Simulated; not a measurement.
## Single-point calculation of AlIn₂N₃

AlIn₂N₃ (Cmc2₁, 12 atoms in the cell), computed with DFT PBE, scalar-relativistic, plane waves, PAW, no spin polarisation.

The structure derives from a Materials Project entry. It belongs to a series of runs on one base structure; here: band edges sought over the zone.

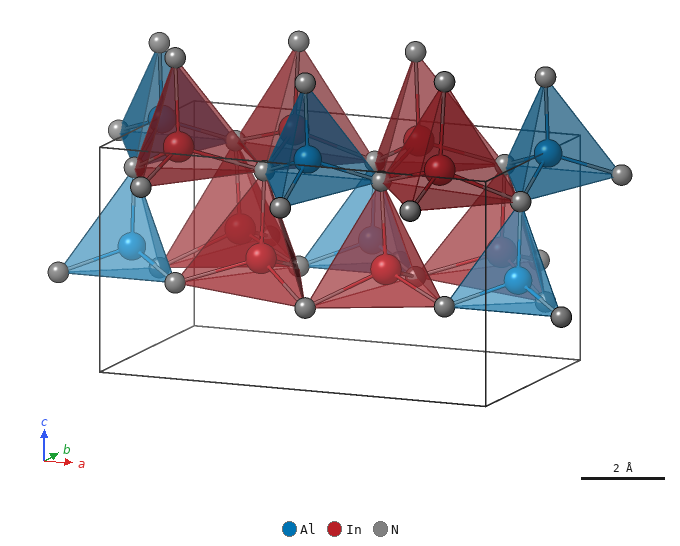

The structure as given in the input (polyhedral view of the cell 2 times as large as that of the calculation, set on its symmetry axes, seen slightly off an axis; polyhedra are completed across the faces of the cell). An atom can appear more than once, as a periodic image.

### Input
```yaml
crystal:
  lattice:
    - [5.0681513098, -2.9169635058, 0.0]
    - [5.0681513098, 2.9169635058, 0.0]
    - [0.0, 0.0, 5.5544529334]
  atoms:
    - { symbol: Al, position: [0.341067535, 0.658932465, 0.9896868379] }
    - { symbol: Al, position: [0.658932465, 0.341067535, 0.4896868379] }
    - { symbol: In, position: [0.9877110812, 0.3357699803, 0.9907613106] }
    - { symbol: In, position: [0.6642300197, 0.0122889188, 0.9907613106] }
    - { symbol: In, position: [0.0122889188, 0.6642300197, 0.4907613106] }
    - { symbol: In, position: [0.3357699803, 0.9877110812, 0.4907613106] }
    - { symbol: "N", position: [0.9698513123, 0.3326370362, 0.3831934426] }
    - { symbol: "N", position: [0.6673629638, 0.0301486877, 0.3831934426] }
    - { symbol: "N", position: [0.0301486877, 0.6673629638, 0.8831934426] }
    - { symbol: "N", position: [0.3326370362, 0.9698513123, 0.8831934426] }
    - { symbol: "N", position: [0.3683927812, 0.6316072188, 0.3344036557] }
    - { symbol: "N", position: [0.6316072188, 0.3683927812, 0.8344036557] }
basis:
  ecutwfc: 420
kpoints:
  mp_grid: { grid: [6, 6, 6] }
  band_path: { path: [VBM, CBM], npoints: 2 }
hamiltonian:
  xc: pbe
scf:
  occupations: { method: gaussian, width: 0.02 }
output:
  forces: true
  stress: true
  eigenvalues: true
checkpoint:
  read: start.run
  write: ck
  compress: false
  write_wavefunctions: false
  write_every: 100000
```

Launch command:
```bash
dft run input.yaml --threads 2 --pin off --max-ram 5120MiB --backend cpu --events-out ev --progress --plain --runs-dir out
```

### Log
```
Engine: dft, x86_64-unknown-linux-gnu
Pseudopotentials: kind: paw
Pseudopotential: Al, paw, valence charge 3, recommended cutoff 420 eV (normal), Al.paw
Pseudopotential: In, paw, valence charge 13, recommended cutoff 420 eV (normal), In.paw
Pseudopotential: N, paw, valence charge 5, recommended cutoff 420 eV (normal), N.paw
Functional definition: PBE
  parameter kappa = 0.804
  parameter beta = 0.06672455060314922
  exchange = pbe_x(kappa = kappa, mu = beta*pi^2/3)
  correlation = pbe_c(beta = beta)
Crystal: 12 atoms, lattice volume = 164.230 Å³
Basis set: ecut = 420 eV, 3215 PW (Γ), exchange–correlation on 80×80×80 points (8 copies of the dense FFT grid, shifted against one another)
Bands: 56, of which v1, the nominal top of the filled ones, is band 44 counted from 1 (43 counted from 0)
Symmetry: 4 space group operations
Space group: Cmc21 (ITA 36), of the structure as read, at distance tolerance 5.5e-5 Å
k-points: 52 of 216 (time reversal used)
Non-local potential: Al, projectors of the file, l = 0: 2, l = 1: 2, l = 2: 1
Non-local potential: In, projectors of the file, l = 0: 2, l = 1: 2, l = 2: 2, l = 3: 2
Non-local potential: N, projectors of the file, l = 0: 2, l = 1: 2, l = 2: 1
PAW form: soft (Blöchl's): semilocal exchange-correlation on the pseudo side does not see the compensation charge
PAW one-centre angular grid: Al, 110 points (default); XC on 64 Gauss nodes
PAW one-centre angular grid: In, 590 points (default); XC on 64 Gauss nodes
PAW one-centre angular grid: N, 110 points (default); XC on 64 Gauss nodes
Initial density: read from a saved state, or passed on in memory by an earlier SCF of this step, an earlier step, the calling program or the single point that the run made first
Initial wavefunctions: pseudopotential atomic-orbital guess
Functional: x = pbe(κ = 0.804, μ = 0.2195149727645171), c = pbe(β = 0.06672455060314922)
iter 1 solved again at ethr=5.19e-8 eV; its pass at ethr=3.10e-3 eV (dr2=4.57e-5 eV) is discarded
SCF iter   1: F=—  HF=-25774.732006 eV  |F-HF|=—  |Δ(HF+E_count)|=         —  Δρ=4.40e-7  dr2=2.50e-10  ethr=5.19e-8  ⟨swp⟩=3.8  Hψ=20623  notcnv=0
eigensolver tolerance schedule: the retry pair's looser diagonalisation over-reported the residual by 182855.62 of it (diagonalisation noise at an unbounded share of the residual, at the tolerance the schedule requests for it); recorded, not acted on — ethr = c·dr2/N_el stays at c = 1.0e-1
preconditioner: auto → Resta (q_TF=auto, 2.459 Å⁻¹)  ε∞=4.4  [insulator: Δε(μ)=0.895 eV  Ē_g=14.668 eV  σ=0.020 eV  W_gap=1.00  n_scr=40 (ndim 8)  ℏωp=27.2 eV  f_vac=0.000  D(μ)=0.00/eV (n_scr^D=0)  ε∞_Penn≈4.4]
iter 2 did not close the SCF: its close was put off for the readings that it lacked (scf_convergence_deferred on its scf_iter line)
SCF iter   2: F=-25774.732006 eV  HF=-25774.732006 eV  |F-HF|=6.91e-11  |Δ(HF+E_count)|=  7.28e-10  Δρ=2.48e-7  dr2=8.34e-11  ethr=1.00e-12  ⟨swp⟩=3.8  Hψ=7568  notcnv=0
iter 3 did not close the SCF: its close was put off for the readings that it lacked (scf_convergence_deferred on its scf_iter line)
SCF iter   3: F=-25774.732006 eV  HF=-25774.732006 eV  |F-HF|=2.91e-11  |Δ(HF+E_count)|=  2.18e-11  Δρ=1.55e-7  dr2=3.17e-11  ethr=1.00e-12  ⟨swp⟩=1.0  Hψ=2912  notcnv=0
iter 4 did not close the SCF: its close was put off for the readings that it lacked (scf_convergence_deferred on its scf_iter line)
SCF iter   4: F=-25774.732006 eV  HF=-25774.732006 eV  |F-HF|=3.64e-12  |Δ(HF+E_count)|=    0.00e0  Δρ=8.43e-8  dr2=9.23e-12  ethr=1.00e-12  ⟨swp⟩=1.0  Hψ=2912  notcnv=0
iter 5 did not close the SCF: its close was put off for the readings that it lacked (scf_convergence_deferred on its scf_iter line)
SCF iter   5: F=-25774.732006 eV  HF=-25774.732006 eV  |F-HF|=1.46e-11  |Δ(HF+E_count)|=  3.64e-12  Δρ=6.89e-8  dr2=6.14e-12  ethr=1.00e-12  ⟨swp⟩=1.0  Hψ=2912  notcnv=0
SCF iter   6: F=-25774.732006 eV  HF=-25774.732006 eV  |F-HF|=0.00e0  |Δ(HF+E_count)|=  3.64e-12  Δρ=3.36e-8  dr2=1.45e-12  ethr=1.00e-12  ⟨swp⟩=1.0  Hψ=6052  notcnv=0
SCF 1 converged in 6 iterations: F = -25774.732006 eV  dr2 = 1.45e-12
  greatest PAW one-centre occupation: 0.984 electrons in one spin orbital (limit 2), on the In atom at site 4 (counted from 0), in its partial waves of l = 2
NSCF: frozen V_eff on 52 k-points
NSCF: frozen V_eff on 52 k-points
NSCF: frozen V_eff on 52 k-points
NSCF: frozen V_eff on 1 k-points
NSCF: frozen V_eff on 5 k-points
NSCF: frozen V_eff on 5 k-points
NSCF: frozen V_eff on 5 k-points
NSCF: frozen V_eff on 5 k-points
NSCF: frozen V_eff on 5 k-points
NSCF: frozen V_eff on 3 k-points
SCF converged after 6 iterations
Free energy (F): -25774.732006 eV
Harris-Foulkes:  -25774.732006 eV  (|F-HF|=0.00e0)
Internal energy: -25774.732006 eV  (E = F + TS)
E sigma→0 (E₀):  -25774.732006 eV
Fermi energy:    9.361166 eV
--- Per-component energies (eV) ---
  E_band       = 20.056863
  E_kinetic    = 1811.499182
  E_local      = -5751.119136  (includes V_loc(G=0)·N_el)
  E_nonlocal   = 1770.628611
  E_hartree    = 2228.419952
  E_xc         = -1300.824044
  E_vxc        = -913.867473  (∫ρ·V_xc dr)
  E_paw        = -18330.486426  (= ΣΔE_a)
  E_vpaw       = -1353.924886  (= ΣTr[D̂ρ^β])
  E_aug_tail   = 0.000665  (compensation charges beyond the density's cutoff)
  E_ewald      = -6202.850809
  E_smearing   = -0.000000  (= −TS)
  E_closure    = -0.000000  (closes the sum)
  Σ components = -25774.732006   (vs F -25774.732006, Δ=0.00e0)
--- Forces (eV/Å), atoms counted from 1 ---
  atom   1  Al    -0.00000000     0.00019694    -0.00005369
  atom   2  Al     0.00000000    -0.00019694    -0.00005369
  atom   3  In     0.00040127    -0.00006907    -0.00005103
  atom   4  In    -0.00040127    -0.00006907    -0.00005103
  atom   5  In    -0.00040127     0.00006907    -0.00005103
  atom   6  In     0.00040127     0.00006907    -0.00005103
  atom   7  N     -0.00002650    -0.00005771     0.00001274
  atom   8  N      0.00002650    -0.00005771     0.00001274
  atom   9  N      0.00002650     0.00005771     0.00001274
  atom  10  N     -0.00002650     0.00005771     0.00001274
  atom  11  N      0.00000000    -0.00002721     0.00011738
  atom  12  N      0.00000000     0.00002721     0.00011738
  max |Σ_I F_I| component: 2.58e-5 eV/Å
--- Stress (GPa, compression-positive) ---
        4.784642       0.000000       0.000000
        0.000000       4.660163       0.000000
        0.000000       0.000000       0.005803
  P = ⅓ Tr σ = 3.1502 GPa (31.502 kbar)
--- Band table (eV; the first three rows and the last of 52) ---
  k-point 0: bands = ["-5.7378", "-5.6485", "-5.4654", "-5.4586", "-5.2895", "-5.1169", "-4.2469", "-4.1829", "-4.1532", "-4.1279", "-4.1093", "-4.0414", "-4.0357", "-3.9857", "-3.9834", "-3.9647", "-3.9629", "-3.9279", "-3.8894", "-3.8852", "-3.8148", "-2.7980", "-2.3523", "-2.1608", "-2.0544", "-2.0535", "3.1390", "4.2334", "4.3914", "4.5964", "4.7764", "5.0329", "5.1308", "6.3386", "6.3565", "6.6288", "6.7501", "6.8330", "6.8475", "8.3420", "8.3507", "8.7462", "8.8917", "8.9139", "9.8084", "12.5842", "13.7171", "14.0588", "15.0140", "15.1461", "16.0450", "16.0948", "16.1108", "16.8825", "17.3528", "18.0469"]
  k-point 1: bands = ["-5.7031", "-5.6334", "-5.4493", "-5.4437", "-5.2727", "-5.1248", "-4.2339", "-4.1762", "-4.1437", "-4.1179", "-4.1164", "-4.0360", "-4.0334", "-4.0173", "-3.9795", "-3.9658", "-3.9625", "-3.9355", "-3.8925", "-3.8635", "-3.8333", "-2.9260", "-2.3512", "-2.2321", "-2.0678", "-2.0673", "3.4474", "4.1148", "4.2381", "4.6820", "4.7993", "4.8201", "4.9077", "6.5265", "6.5490", "6.6176", "6.6975", "7.1185", "7.2352", "8.0118", "8.4019", "8.4078", "8.8469", "8.8638", "10.4616", "12.5935", "13.9409", "14.2651", "14.9918", "15.1511", "15.7276", "15.9132", "15.9750", "16.4551", "17.1610", "17.4753"]
  k-point 2: bands = ["-5.6331", "-5.6025", "-5.4159", "-5.4131", "-5.2294", "-5.1470", "-4.2021", "-4.1646", "-4.1498", "-4.1381", "-4.0474", "-4.0272", "-4.0233", "-4.0228", "-4.0083", "-3.9621", "-3.9487", "-3.9352", "-3.8806", "-3.8767", "-3.8501", "-3.2938", "-2.3472", "-2.3095", "-2.0950", "-2.0949", "3.7823", "3.8679", "4.4805", "4.4920", "4.4979", "5.0745", "5.0967", "6.0995", "6.1030", "6.6280", "7.2437", "7.3690", "7.7418", "7.8989", "8.5022", "8.5448", "8.7262", "8.7392", "11.3552", "12.5274", "14.4178", "14.6998", "14.9066", "15.1218", "15.1913", "15.3200", "15.7240", "15.9532", "16.6389", "16.6580"]
  k-point 51: bands = ["-5.6407", "-5.6407", "-5.2724", "-5.2724", "-5.1804", "-5.1804", "-4.1757", "-4.1757", "-4.1000", "-4.1000", "-4.0826", "-4.0826", "-4.0136", "-4.0136", "-3.9384", "-3.9384", "-3.9047", "-3.9047", "-3.8495", "-3.8495", "-3.1539", "-3.1539", "-3.0299", "-3.0299", "-2.4519", "-2.4519", "3.5745", "3.5745", "4.6439", "4.6439", "5.0251", "5.0251", "6.9388", "6.9388", "7.1220", "7.1220", "7.2960", "7.2960", "7.6239", "7.6239", "7.7989", "7.7989", "8.0982", "8.0982", "12.8496", "12.8496", "13.3849", "13.3849", "13.9527", "13.9527", "15.3835", "15.3835", "15.9328", "15.9328", "17.3625", "17.3625"]
```

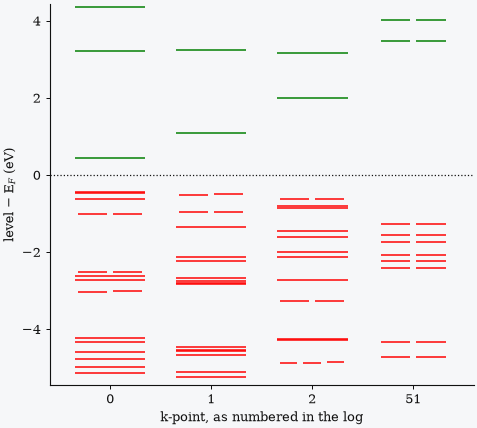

Kohn–Sham levels near the Fermi level (dotted) at the few k-points that the log prints; levels within 0.02 eV of each other stand side by side. Among these points the highest filled and lowest empty levels are 0.89 eV apart, which is the gap on the mesh.

### Key numbers

| quantity | value |
| --- | --- |
| outcome | converged |
| space group (tolerance 0.01 Å) | Cmc2₁ (36) |
| electrons treated | 88 |
| free energy | −25774.7320 eV |
| Fermi energy | 9.361 eV |
| gap on the k-point mesh | 0.89 eV |
| gap on the band path | 0.89 eV |
| pressure | 3.15 GPa |
| largest force (length of the vector) | under 0.001 eV/Å |
| hardware | 2 threads of AMD EPYC (Zen 3), 189 GiB of memory available, shared host |
| wall time | 3.3 min (CPU time 5.2 min) |
| peak memory | 0.65 GiB |
